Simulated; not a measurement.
Single-point calculation, with input and output: Hf2N

The run: single-point calculation of Hf2N (P4₂/mnm, 6 atoms in the cell). Method and program: DFT PBEsol, scalar-relativistic, plane waves, PAW, no spin polarisation.

The structure derives from a Materials Project entry. Figures and captions count atoms from 1; the log counts them from 0 in places.

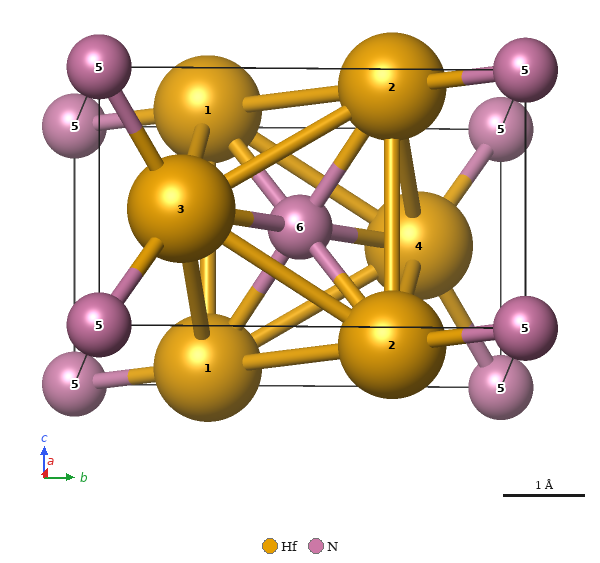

Figure 1. The structure (ball-and-stick view of the cell of the calculation, seen at an oblique angle; atoms are numbered from 1 in the order of the input). An atom can appear more than once, as a periodic image. Near neighbours in the periodic cell (some may lie outside the picture): Hf has 11 Hf at 3.07 to 3.24 Å and 3 N at 2.22 to 2.23 Å; N has 6 Hf at 2.22 to 2.23 Å.

## Input
```yaml
crystal:
  lattice:
    - [5.3131235275, 0.0, 0.0]
    - [0.0, 5.3131235275, 0.0]
    - [0.0, 0.0, 3.2420980894]
  atoms:
    - { symbol: Hf, position: [0.29553637, 0.29553637, 0.0] }
    - { symbol: Hf, position: [0.70446363, 0.70446363, 0.0] }
    - { symbol: Hf, position: [0.79553637, 0.20446363, 0.5] }
    - { symbol: Hf, position: [0.20446363, 0.79553637, 0.5] }
    - { symbol: "N", position: [0.0, 0.0, 0.0] }
    - { symbol: "N", position: [0.5, 0.5, 0.5] }
basis:
  ecutwfc: 420
kpoints:
  mp_grid: { grid: [4, 4, 6] }
hamiltonian:
  xc: pbesol
scf:
  occupations: { method: gaussian, width: 0.1 }
output:
  forces: true
  stress: true
  eigenvalues: true
```

Run on 4 threads of Arm Neoverse V1, 24 GiB of memory available, shared host.

Run as:
```bash
dft run input.yaml --threads 4 --pin off --max-ram 9216MiB --backend cpu --events-out ev --progress --plain --runs-dir out
```

## Log
```
Engine: dft, aarch64-unknown-linux-gnu
Pseudopotentials: kind: paw
Pseudopotential: Hf, paw, valence charge 26, recommended cutoff 420 eV (normal), Hf.paw
Pseudopotential: N, paw, valence charge 5, recommended cutoff 420 eV (normal), N.paw
Functional definition: PBEsol
  exchange = pbesol_x
  correlation = pbesol_c
Crystal: 6 atoms, lattice volume = 91.522 Å³
Basis set: ecut = 420 eV, 1811 PW (Γ), exchange–correlation on 72×72×48 points (8 copies of the dense FFT grid, shifted against one another)
Bands: 69, of which v1, the nominal top of the filled ones, is band 57 counted from 1 (56 counted from 0)
Symmetry: 16 space group operations
Space group: P42/mnm (ITA 136), of the structure as read, at distance tolerance 4.5e-5 Å
k-points: 24 of 96
Non-local potential: Hf, projectors of the file, l = 0: 3, l = 1: 2, l = 2: 2, l = 3: 3
Non-local potential: N, projectors of the file, l = 0: 2, l = 1: 2, l = 2: 1
PAW form: soft (Blöchl's): semilocal exchange-correlation on the pseudo side does not see the compensation charge
PAW frozen core: Hf, regenerated for the run's functional, and the local potential with it (the file was generated under x = pbe(κ = 0.804, μ = 0.2195149727645171), c = pbe(β = 0.06672455060314922))
PAW frozen core: N, regenerated for the run's functional, and the local potential with it (the file was generated under x = pbe(κ = 0.804, μ = 0.2195149727645171), c = pbe(β = 0.06672455060314922))
PAW one-centre angular grid: Hf, 590 points (default); XC on 64 Gauss nodes
PAW one-centre angular grid: N, 110 points (default); XC on 64 Gauss nodes
Initial density: superposition of atomic densities (neutral atoms: chi_scale 0, normalization atom), corrected by the library's trained network
Initial wavefunctions: pseudopotential atomic-orbital guess
Functional: x = pbesol(κ = 0.804, μ = 0.12345679012345678), c = pbesol(β = 0.046)
SCF iter   1: F=—  HF=-63157.112076 eV  |F-HF|=—  |Δ(HF+E_count)|=         —  Δρ=6.33e-3  dr2=1.74e-2  ethr=1.77e-3  ⟨swp⟩=4.5  Hψ=4793  notcnv=0  defer=29
preconditioner: auto → Kerker (q_TF=auto, 2.830 Å⁻¹)  [metal: Δε(μ)=0.060 eV  Ē_g=17.821 eV  σ=0.100 eV  W_gap=0.33  n_scr=38 (ndim 8)  ℏωp=40.0 eV  f_vac=0.000  D(μ)=2.12/eV (n_scr^D=10)]
SCF iter   2: F=—  HF=-63157.111058 eV  |F-HF|=—  |Δ(HF+E_count)|=   1.02e-3  Δρ=3.89e-3  dr2=7.12e-3  ethr=1.53e-5  ⟨swp⟩=2.0  Hψ=2563  notcnv=0  defer=42
SCF iter   3: F=—  HF=-63157.110893 eV  |F-HF|=—  |Δ(HF+E_count)|=   1.65e-4  Δρ=8.17e-4  dr2=4.97e-4  ethr=6.24e-6  ⟨swp⟩=2.3  Hψ=2642  notcnv=0  defer=42
SCF iter   4: F=—  HF=-63157.110529 eV  |F-HF|=—  |Δ(HF+E_count)|=   3.64e-4  Δρ=3.51e-4  dr2=8.12e-5  ethr=4.36e-7  ⟨swp⟩=2.0  Hψ=2905  notcnv=0  defer=42
SCF iter   5: F=—  HF=-63157.110497 eV  |F-HF|=—  |Δ(HF+E_count)|=   3.18e-5  Δρ=1.54e-4  dr2=1.51e-5  ethr=7.12e-8  ⟨swp⟩=2.1  Hψ=2598  notcnv=0  defer=42
SCF iter   6: F=—  HF=-63157.110496 eV  |F-HF|=—  |Δ(HF+E_count)|=   1.39e-6  Δρ=3.08e-5  dr2=1.06e-6  ethr=1.32e-8  ⟨swp⟩=2.1  Hψ=2076  notcnv=0  defer=42
SCF iter   7: F=-63157.110496 eV  HF=-63157.110496 eV  |F-HF|=6.73e-8  |Δ(HF+E_count)|=   1.63e-7  Δρ=8.52e-6  dr2=8.97e-8  ethr=8.77e-11  ⟨swp⟩=9.2  Hψ=8368  notcnv=0
SCF 1 converged in 7 iterations: F = -63157.110496 eV  dr2 = 8.97e-8
  greatest PAW one-centre occupation: 0.998 electrons in one spin orbital (limit 2), on the Hf atom at site 1 (counted from 0), in its partial waves of l = 3
SCF converged after 7 iterations
Free energy (F): -63157.110496 eV
Harris-Foulkes:  -63157.110496 eV  (|F-HF|=6.73e-8)
Internal energy: -63157.099874 eV  (E = F + TS)
E sigma→0 (E₀):  -63157.105185 eV
Entropy (-TS):   -0.010622 eV (-1.770 meV/atom)
Fermi energy:    20.868033 eV
--- Per-component energies (eV) ---
  E_band       = 380.119526
  E_kinetic    = 1960.885974
  E_local      = -19976.249402  (includes V_loc(G=0)·N_el)
  E_nonlocal   = -4862.920878
  E_hartree    = 9418.355869
  E_xc         = -1312.308213
  E_vxc        = -1219.491843  (∫ρ·V_xc dr)
  E_paw        = -27473.534529  (= ΣΔE_a)
  E_vpaw       = 5641.171063  (= ΣTr[D̂ρ^β])
  E_aug_tail   = 0.000184  (compensation charges beyond the density's cutoff)
  E_ewald      = -20916.389443
  E_core_change = 5.060564  (= ΣΔE_core)
  E_smearing   = -0.010622  (= −TS)
  E_closure    = -0.000000  (closes the sum)
  Σ components = -63157.110496   (vs F -63157.110496, Δ=0.00e0)
--- Forces (eV/Å), atoms counted from 1 ---
  atom   1  Hf    -0.05352582    -0.05352582     0.00000000
  atom   2  Hf     0.05352582     0.05352582     0.00000000
  atom   3  Hf    -0.05352582     0.05352582     0.00000000
  atom   4  Hf     0.05352582    -0.05352582     0.00000000
  atom   5  N     -0.00000000    -0.00000000     0.00000000
  atom   6  N     -0.00000000     0.00000000     0.00000000
  max |Σ_I F_I| component: 6.94e-18 eV/Å
--- Stress (GPa, compression-positive) ---
       -2.031611       0.000000       0.000000
        0.000000      -2.031611       0.000000
        0.000000       0.000000      -2.864365
  P = ⅓ Tr σ = -2.3092 GPa (-23.092 kbar)
--- Band table (eV; the first three rows and the last of 24) ---
  k-point 0: bands = ["-40.7267", "-40.6615", "-40.6615", "-40.6331", "-10.2133", "-9.7208", "-9.6558", "-9.6558", "-9.4322", "-9.2804", "-9.1952", "-9.1952", "-9.0729", "-9.0729", "-9.0699", "-9.0388", "4.7634", "6.5430", "9.3133", "9.3190", "9.3190", "9.3351", "9.3482", "9.3582", "9.3582", "9.3606", "9.3606", "9.3627", "9.3687", "9.3689", "9.3735", "9.3735", "9.3735", "9.3868", "9.3887", "9.3887", "9.3993", "9.4001", "9.4001", "9.4019", "9.4095", "9.4256", "9.4259", "9.4369", "9.4369", "9.4697", "14.1633", "14.1633", "15.4002", "16.1619", "16.4296", "16.4296", "17.4672", "18.7984", "20.8041", "21.7249", "21.9523", "22.0600", "22.0600", "22.4940", "22.6826", "22.6826", "23.6682", "24.0214", "24.1868", "24.1868", "27.0464", "27.0464", "27.5697"]
  k-point 1: bands = ["-40.7164", "-40.6574", "-40.6574", "-40.6353", "-10.1458", "-9.6678", "-9.6080", "-9.6080", "-9.5057", "-9.3324", "-9.2982", "-9.2982", "-9.2019", "-9.0984", "-9.0984", "-9.0763", "4.9798", "6.4992", "9.3249", "9.3311", "9.3311", "9.3450", "9.3455", "9.3455", "9.3463", "9.3593", "9.3620", "9.3620", "9.3623", "9.3701", "9.3788", "9.3788", "9.3800", "9.3884", "9.3884", "9.3919", "9.3928", "9.4042", "9.4045", "9.4045", "9.4089", "9.4230", "9.4276", "9.4276", "9.4315", "9.4584", "14.6266", "14.6266", "14.8120", "16.4399", "16.4399", "16.9412", "16.9416", "19.2660", "20.4661", "20.6746", "20.6746", "21.0386", "22.4022", "23.1974", "23.8539", "23.8539", "23.9875", "23.9875", "24.0576", "24.8987", "26.8432", "27.2687", "27.2687"]
  k-point 2: bands = ["-40.6912", "-40.6494", "-40.6494", "-40.6443", "-9.9793", "-9.6165", "-9.5529", "-9.5279", "-9.5130", "-9.5130", "-9.4635", "-9.4635", "-9.4024", "-9.1853", "-9.1837", "-9.1837", "5.4593", "6.3081", "9.3332", "9.3332", "9.3460", "9.3486", "9.3531", "9.3531", "9.3567", "9.3595", "9.3622", "9.3622", "9.3676", "9.3771", "9.3771", "9.3773", "9.3794", "9.3830", "9.3949", "9.3976", "9.3976", "9.4010", "9.4060", "9.4060", "9.4067", "9.4151", "9.4151", "9.4157", "9.4314", "9.4597", "14.4865", "15.5233", "15.5233", "15.8931", "16.4007", "16.4007", "18.1818", "19.7564", "19.7564", "19.8852", "19.9779", "20.1178", "23.3058", "23.4964", "23.4964", "24.3563", "24.8437", "24.8437", "24.8587", "26.1278", "26.4608", "26.7309", "26.8096"]
  k-point 23: bands = ["-40.6622", "-40.6622", "-40.6467", "-40.6467", "-10.0468", "-10.0468", "-9.8095", "-9.8095", "-9.3227", "-9.3227", "-9.2901", "-9.2901", "-9.2872", "-9.2872", "-9.1511", "-9.1511", "5.8598", "5.8598", "9.3409", "9.3409", "9.3595", "9.3595", "9.3606", "9.3606", "9.3619", "9.3619", "9.3645", "9.3645", "9.3646", "9.3646", "9.3784", "9.3784", "9.3887", "9.3887", "9.3889", "9.3889", "9.3937", "9.3937", "9.4047", "9.4047", "9.4072", "9.4072", "9.4091", "9.4091", "9.4422", "9.4422", "15.1962", "15.1962", "15.5049", "15.5049", "16.0171", "16.0171", "19.2461", "19.2461", "20.0819", "20.0819", "20.3595", "20.3595", "22.2146", "22.2146", "23.8382", "23.8382", "25.5227", "25.5227", "26.6235", "26.6235", "27.1936", "27.1936", "27.6871"]
```

## Key numbers

| quantity | value |
| --- | --- |
| outcome | converged |
| space group (tolerance 0.01 Å) | P4₂/mnm (136) |
| electrons treated | 114 |
| free energy | −63157.1105 eV |
| Fermi energy | 20.868 eV |
| gap on the k-point mesh | none (metallic) |
| pressure | −2.31 GPa |
| largest force (length of the vector) | 0.076 eV/Å |
| wall time | 2.8 s (CPU time 9.8 s) |
| peak memory | 0.5 GiB |

## Remarks

Spin–orbit coupling is left out, which matters for Hf.
